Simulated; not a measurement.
# Si3N4 (Fd-3m): G0W0 against the exchange fraction of its start

Aim: G0W0 for Si3N4 (Fd-3m) as the exact-exchange fraction of the start is raised.

Calculated with an electronic-structure code; G0W0 on a series of starts, plane waves, PAW.

**Experimental background.**

- Gap 4.3 ± 0.25 eV: gap from soft X-ray absorption and emission edges; soft X-ray absorption and emission spectroscopy; powder (earlier literature measurement) (quoted in “Photoluminescence and electronic transitions in cubic silicon nitride”, 2016, pmc:4698759).

Most raw output is cut from this account.

In doubt: masses and optical values from hybrid runs of this build are listed as unsure, which bears on the screening that GW takes from such a start.

### 1. The structure

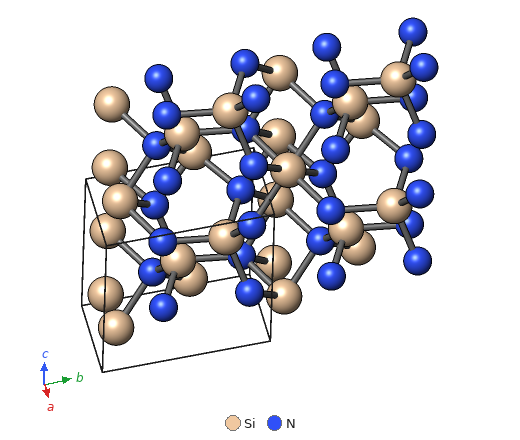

The cell as given, slightly off an axis (silicon light orange, nitrogen blue). 1×2×2 cells are drawn. Bonds to atoms that aren't drawn are left out.

Structure file:

```cif
data_structure
_symmetry_space_group_name_H-M 'P 1'
_symmetry_Int_Tables_number 1
_cell_length_a 5.5065
_cell_length_b 5.5065
_cell_length_c 5.5065
_cell_angle_alpha 60.000
_cell_angle_beta 60.000
_cell_angle_gamma 60.000
_cell_volume 118.07
loop_
_atom_site_label
_atom_site_type_symbol
_atom_site_fract_x
_atom_site_fract_y
_atom_site_fract_z
_atom_site_occupancy
Si1 Si 0.12500 0.12500 0.62500 1
Si2 Si 0.12500 0.62500 0.12500 1
Si3 Si 0.62500 0.12500 0.12500 1
Si4 Si 0.12500 0.12500 0.12500 1
Si5 Si 0.75000 0.75000 0.75000 1
Si6 Si 0.50000 0.50000 0.50000 1
N7 N 0.36756 0.36756 0.36756 1
N8 N 0.35269 0.88244 0.88244 1
N9 N 0.88244 0.88244 0.35269 1
N10 N 0.88244 0.35269 0.88244 1
N11 N 0.36756 0.36756 0.89731 1
N12 N 0.36756 0.89731 0.36756 1
N13 N 0.88244 0.88244 0.88244 1
N14 N 0.89731 0.36756 0.36756 1
```

The cell and positions are those that the Materials Project relaxed with its own functionals (PBE, PBE+U or r2SCAN), kept fixed. This is not the form that Si3N4 usually takes at ambient conditions.

### 2. Start PBE

G0W0 replaces the xc potential by the self-energy, built once from these orbitals. Only a window of levels is corrected, while the sums run over the empty bands that the input names. This step takes PAW set soft_1 files.

This step: G0W0 on PBE, plane waves, PAW; PAW set soft_1.

Input file input.yaml:

```yaml
crystal:
  lattice:
    - [0.0, 3.893718, 3.893718]
    - [3.893718, 0.0, 3.893718]
    - [3.893718, 3.893718, 0.0]
  atoms:
    - { symbol: Si, position: [0.125, 0.125, 0.625] }
    - { symbol: Si, position: [0.125, 0.625, 0.125] }
    - { symbol: Si, position: [0.625, 0.125, 0.125] }
    - { symbol: Si, position: [0.125, 0.125, 0.125] }
    - { symbol: Si, position: [0.75, 0.75, 0.75] }
    - { symbol: Si, position: [0.5, 0.5, 0.5] }
    - { symbol: "N", position: [0.367563, 0.367563, 0.367563] }
    - { symbol: "N", position: [0.352689, 0.882437, 0.882437] }
    - { symbol: "N", position: [0.882437, 0.882437, 0.352689] }
    - { symbol: "N", position: [0.882437, 0.352689, 0.882437] }
    - { symbol: "N", position: [0.367563, 0.367563, 0.897311] }
    - { symbol: "N", position: [0.367563, 0.897311, 0.367563] }
    - { symbol: "N", position: [0.882437, 0.882437, 0.882437] }
    - { symbol: "N", position: [0.897311, 0.367563, 0.367563] }
kpoints:
  mp_grid: { grid: [4, 4, 4] }
hamiltonian:
  xc: pbe
  pseudopotentials: { kind: paw, paw: { folder: soft_1 } }
scf:
  occupations: { method: fixed }
gw:
  n_empty_bands: 492
  ecut_chi: 150.0
  qp_bands: [v4, c4]
  qp_kpoints: band_edges
  screening: { model: contour_deformation }
```

Started as:

```sh
> dft run input.yaml --threads 2 --pin off --max-ram 92160MiB --backend cuda --events-out ev --progress --plain --runs-dir out --devices 1 --max-vram 13GiB
```

It took 25 s on 1 × NVIDIA H100 80GB HBM3 (shared by 6 runs) with 2 threads of AMD EPYC 7R13 (Zen 3), shared host; peak memory 1.6 GiB; 25 s of CPU time.

This step gave:

| Item | Value |
| --- | --- |
| bands summed | 524 |
| RPA ε∞ on this mesh (eigenvalues) | 5.069, 5.069, 5.069 |
| plane waves in the screening matrix | 531 |
| q-points in the mesh | 64 |
| G0W0 gap on the mesh | 4.689 eV |
| k of the valence top | 0, 0.25, -0.25 |
| k of the conduction bottom | 0, 0, 0 |
| starting gap on the mesh | 3.368 eV |
| Z at the valence top | 0.7997 |
| Z at the conduction bottom | 0.8358 |
| least direct G0W0 gap on the computed points | 4.714 eV |

The gap on the mesh goes from 3.37 eV to 4.69 eV, a correction of +1.32 eV. Between the two edge states, bare exchange in place of the xc potential would open the gap by 8.60 eV, and correlation takes back 7.28 eV.

### 3. Start PBE with 5 % exact exchange

The share of exact exchange in the start is moved, to follow start and result together. These starts are built on PBE, whatever the semilocal base run was.

This step: G0W0 on PBE with a share 0.05 of exact exchange, plane waves, PAW; PAW set soft_1.

input.yaml, as its differences from that of step 2:

```diff
@@ -23,3 +23,3 @@
 hamiltonian:
-  xc: pbe
+  xc: { exchange: pbe, correlation: pbe, exx: { coeff: 0.05 } }
   pseudopotentials: { kind: paw, paw: { folder: soft_1 } }
```

Elapsed: 61 s, on 1 × NVIDIA H100 80GB HBM3 (shared by 6 runs) with 2 threads; peak memory 2 GiB.

This step gave:

| Property | Result |
| --- | --- |
| bands summed | 524 |
| RPA ε∞ on this mesh (eigenvalues) | 4.825, 4.825, 4.825 |
| plane waves in the screening matrix | 531 |
| q-points in the mesh | 64 |
| G0W0 gap on the mesh | 4.840 eV |
| k of the valence top | 0, 0.25, -0.25 |
| k of the conduction bottom | 0, 0, 0 |
| starting gap on the mesh | 3.771 eV |
| Z at the valence top | 0.8064 |
| Z at the conduction bottom | 0.8415 |
| least direct G0W0 gap on the computed points | 4.864 eV |

Against the run with 4×4×4 mesh, 492 empty bands, screening to 150 eV, PAW set soft_1 files on PBE, the gap moves by +0.15 eV, while the start moved by +0.40 eV.

### 4. Start PBE with 30 % exact exchange

This step: G0W0 on PBE with a share 0.3 of exact exchange, plane waves, PAW; PAW set soft_1.

input.yaml, as its differences from that of step 3:

```diff
@@ -23,3 +23,3 @@
 hamiltonian:
-  xc: { exchange: pbe, correlation: pbe, exx: { coeff: 0.05 } }
+  xc: { exchange: pbe, correlation: pbe, exx: { coeff: 0.3 } }
   pseudopotentials: { kind: paw, paw: { folder: soft_1 } }
```

Wall time 61 s (1 × NVIDIA H100 80GB HBM3 (shared by 6 runs) with 2 threads); peak memory 2 GiB.

This step gave:

```
bands summed                                 : 524
RPA ε∞ on this mesh (eigenvalues)            : 3.925, 3.925, 3.925
plane waves in the screening matrix          : 531
G0W0 gap on the mesh                         : 5.538 eV
k of the valence top                         : 0, 0.25, -0.25
k of the conduction bottom                   : 0, 0, 0
starting gap on the mesh                     : 5.845 eV
least direct G0W0 gap on the computed points : 5.560 eV
```

Against the run with 4×4×4 mesh, 492 empty bands, screening to 150 eV, PAW set soft_1 files on PBE with 5 % exact exchange, the gap moves by +0.70 eV, while the start moved by +2.07 eV.

### 5. Start PBE with 35 % exact exchange

This step: G0W0 on PBE with a share 0.35 of exact exchange, plane waves, PAW; PAW set soft_1.

input.yaml, as its differences from that of step 4:

```diff
@@ -23,3 +23,3 @@
 hamiltonian:
-  xc: { exchange: pbe, correlation: pbe, exx: { coeff: 0.3 } }
+  xc: { exchange: pbe, correlation: pbe, exx: { coeff: 0.35 } }
   pseudopotentials: { kind: paw, paw: { folder: soft_1 } }
```

Run time: 52 s. Hardware: 1 × NVIDIA H100 80GB HBM3 (shared by 6 runs) with 2 threads; peak memory 1.9 GiB; 66 s of CPU time.

This step gave:

```
bands summed                                 : 524
RPA ε∞ on this mesh (eigenvalues)            : 3.790, 3.790, 3.790
plane waves in the screening matrix          : 531
G0W0 gap on the mesh                         : 5.667 eV
k of the valence top                         : 0, 0.25, -0.25
k of the conduction bottom                   : 0, 0, 0
starting gap on the mesh                     : 6.270 eV
least direct G0W0 gap on the computed points : 5.689 eV
```

Against the run with 4×4×4 mesh, 492 empty bands, screening to 150 eV, PAW set soft_1 files on PBE with 30 % exact exchange, the gap moves by +0.13 eV, while the start moved by +0.42 eV.

### 6. Start PBE with 60 % exact exchange

This step: G0W0 on PBE with a share 0.6 of exact exchange, plane waves, PAW; PAW set soft_1.

input.yaml, as its differences from that of step 5:

```diff
@@ -23,3 +23,3 @@
 hamiltonian:
-  xc: { exchange: pbe, correlation: pbe, exx: { coeff: 0.35 } }
+  xc: { exchange: pbe, correlation: pbe, exx: { coeff: 0.6 } }
   pseudopotentials: { kind: paw, paw: { folder: soft_1 } }
```

Run time: 57 s. Hardware: 1 × NVIDIA H100 80GB HBM3 (shared by 6 runs) with 2 threads; peak memory 1.9 GiB.

This step gave:

- bands summed: 524
- RPA ε∞ on this mesh (eigenvalues): 3.259, 3.259, 3.259
- plane waves in the screening matrix: 531
- G0W0 gap on the mesh: 6.270 eV
- k of the valence top: 0, 0.25, -0.25
- k of the conduction bottom: 0, 0, 0
- starting gap on the mesh: 8.438 eV
- least direct G0W0 gap on the computed points: 6.290 eV

Against the run with 4×4×4 mesh, 492 empty bands, screening to 150 eV, PAW set soft_1 files on PBE with 35 % exact exchange, the gap moves by +0.60 eV, while the start moved by +2.17 eV.

### 7. Start PBE with 75 % exact exchange

This step: G0W0 on PBE with a share 0.75 of exact exchange, plane waves, PAW; PAW set soft_1.

input.yaml, as its differences from that of step 6:

```diff
@@ -23,3 +23,3 @@
 hamiltonian:
-  xc: { exchange: pbe, correlation: pbe, exx: { coeff: 0.6 } }
+  xc: { exchange: pbe, correlation: pbe, exx: { coeff: 0.75 } }
   pseudopotentials: { kind: paw, paw: { folder: soft_1 } }
```

Elapsed: 56 s, on 1 × NVIDIA H100 80GB HBM3 (shared by 6 runs) with 2 threads; peak memory 2 GiB.

Numbers from this step:

- bands summed: 524
- RPA ε∞ on this mesh (eigenvalues): 3.022, 3.022, 3.022
- plane waves in the screening matrix: 531
- G0W0 gap on the mesh: 6.601 eV
- k of the valence top: 0, 0.25, -0.25
- k of the conduction bottom: 0, 0, 0
- starting gap on the mesh: 9.768 eV
- least direct G0W0 gap on the computed points: 6.619 eV

Against the run with 4×4×4 mesh, 492 empty bands, screening to 150 eV, PAW set soft_1 files on PBE with 60 % exact exchange, the gap moves by +0.33 eV, while the start moved by +1.33 eV.

### 8. Start Hartree-Fock

This step: G0W0 on Hartree-Fock, plane waves, PAW; PAW set soft_1.

input.yaml, as its differences from that of step 7:

```diff
@@ -23,3 +23,3 @@
 hamiltonian:
-  xc: { exchange: pbe, correlation: pbe, exx: { coeff: 0.75 } }
+  xc: hf
   pseudopotentials: { kind: paw, paw: { folder: soft_1 } }
```

It took 58 s on 1 × NVIDIA H100 80GB HBM3 (shared by 6 runs) with 2 threads; peak memory 1.9 GiB.

This step gave:

| Item | Value |
| --- | --- |
| bands summed | 524 |
| RPA ε∞ on this mesh (eigenvalues) | 2.642, 2.642, 2.642 |
| plane waves in the screening matrix | 531 |
| G0W0 gap on the mesh | 7.042 eV |
| k of the valence top | 0, 0.25, -0.25 |
| k of the conduction bottom | 0, 0, 0 |
| starting gap on the mesh | 12.42 eV |
| least direct G0W0 gap on the computed points | 7.062 eV |

Against the run with 4×4×4 mesh, 492 empty bands, screening to 150 eV, PAW set soft_1 files on PBE with 75 % exact exchange, the gap moves by +0.44 eV, while the start moved by +2.65 eV.

### 9. The series

All with 4×4×4 mesh, 492 empty bands, screening to 150 eV, PAW set soft_1 files. The hybrids mix exact exchange into PBE; the row at zero is PBE, and that at one is Hartree-Fock, without correlation. Times are wall times on 1 × NVIDIA H100 80GB HBM3 (shared by 6 runs) with 2 threads of AMD EPYC 7R13 (Zen 3), shared host, good to a factor of about two.

```
exact-exchange fraction  starting gap (eV)  G0W0 gap (eV)  shift (eV)  mean RPA ε∞  time
                      0               3.37           4.69       +1.32         5.07  25 s
                   0.05               3.77           4.84       +1.07         4.82  61 s
                    0.3               5.85           5.54       −0.31         3.92  61 s
                   0.35               6.27           5.67       −0.60         3.79  52 s
                    0.6               8.44           6.27       −2.17         3.26  57 s
                   0.75               9.77           6.60       −3.17         3.02  56 s
                      1              12.42           7.04       −5.38         2.64  58 s
```

The parts of the quasiparticle energy at the two band edges (eV; QP = start + Σx + Σc − Vxc):

```
         run               edge  start      Σx     Σc     Vxc     Z     QP
         PBE        valence top  10.95  -22.35   3.04  -18.56  0.80  10.20
         PBE  conduction bottom  14.32   -8.58  -4.24  -13.39  0.84  14.89
Hartree-Fock        valence top   7.03  -22.57   2.14  -22.55  0.89   9.16
Hartree-Fock  conduction bottom  19.45   -7.61  -3.27   -7.63  0.91  16.20
```

For a hybrid start, Vxc holds its share of exact exchange.

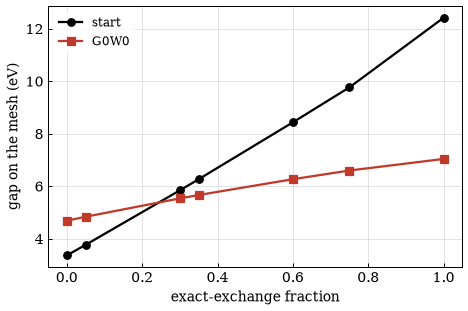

Starting and G0W0 gaps against the exact-exchange fraction.

### 10. Summary of results

| Quantity | Value |
| --- | --- |
| PBE | start 3.37 eV, G0W0 4.69 eV |
| PBE with 5 % exact exchange | start 3.77 eV, G0W0 4.84 eV |
| PBE with 30 % exact exchange | start 5.85 eV, G0W0 5.54 eV |
| PBE with 35 % exact exchange | start 6.27 eV, G0W0 5.67 eV |
| PBE with 60 % exact exchange | start 8.44 eV, G0W0 6.27 eV |
| PBE with 75 % exact exchange | start 9.77 eV, G0W0 6.60 eV |
| Hartree-Fock | start 12.42 eV, G0W0 7.04 eV |
| known limits | not at the basis limit |

In words: From 0 to 1 the starting gap changes by +9.05 eV and the G0W0 gap by +2.35 eV, while the mean ε∞ goes from 5.07 to 2.64. The correction changes sign near 0.24, where start and G0W0 agree at about 5.38 eV; one over ε∞ there is 0.24. Against experiment, by G0W0@PBE: the gap of 4.69 eV lies +0.39 eV from the measured 4.3 ± 0.25 eV (electronic, quoted 2016). The fundamental gap at the top of the series is 7.04 eV. These are gaps on a coarse mesh. The calculation has static nuclei and no excitons; a measured gap holds zero-point and thermal motion, which mostly lowers it. Bands and cutoff are finite, so the gap is not at the basis limit. The miss can reach some tenths of an eV and take either sign; the mesh is an error of its own. The program warns that the mesh is coarse for exact exchange, which bears on the hybrid start's gap.

[Paths, hosts, dates, memory and timing lines, banners, echoed tables and standing remarks are left out of the program output.]

[Logs are printed without paths, hosts, clocks, repeated set-up lines and the standing remarks that a program may print on its own settings, such as how far it seeks lower states.]

[Runs of the session that timed out or met a known fault of the program may be left out.]

[Cells called generated may have been cut or substituted from an entry of the Crystallography Open Database or the Materials Project.]

[Hosts, paths, dates, database ids (printed as entryN), source tags and the programs' standing remarks are cut or masked in the printed files.]
